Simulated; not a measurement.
# Cu₃Au: density of states by element and shell

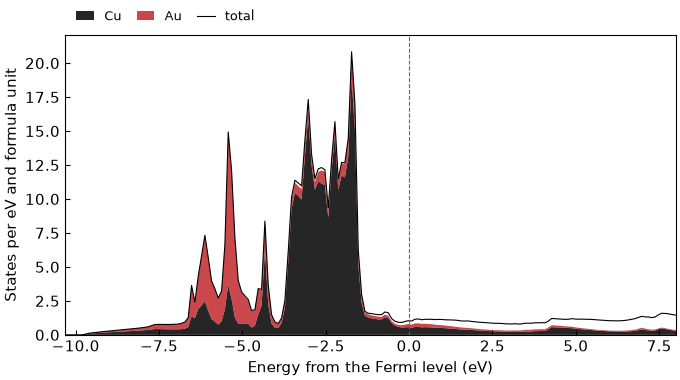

Auricupride (Cu₃Au) in the cubic space group Pm3̄m, with a = 3.740 Å. A PBE calculation by the program (a plane-wave cutoff of 420 eV and 10 × 10 × 10 k-points); the density of states was taken on 16 × 16 × 16 k-points. Zero is the Fermi level. Much of the empty weight without a curve is what the projection leaves unassigned; the run counts them as Au 6p and Cu 4p, though other empty shells have a part in them.

At the Fermi level the density of states is 1.0 states per eV and formula unit, a mix of Cu 4s (28 %), Cu 3d (27 %) and Au 6s (13 %). From the Fermi level filled states run without a break down to −9.7 eV; the lowest 1 eV of this range is mostly Cu 4s (68 %) with Au 6s (30 %). In the bands from −9.7 to 0 eV the Cu 3d states hold 9.8 electrons per atom, on average at −2.8 eV. The tallest filled peak in the plot stands near −1.7 eV and is mainly Cu 3d (88 %).

PBE puts filled localised shells such as Au 5d too close to the Fermi level. Spin–orbit coupling is left out; it splits the Au 5d level in two, over 1 eV apart.

Run time: 7 s on 4 threads of Intel Xeon at 2.60GHz (Ice Lake), shared host (SCF, bands and DOS, PBE, Cu3Au, 4 atoms, k-mesh 10×10×10, cutoff 420 eV, dense mesh 16×16×16).
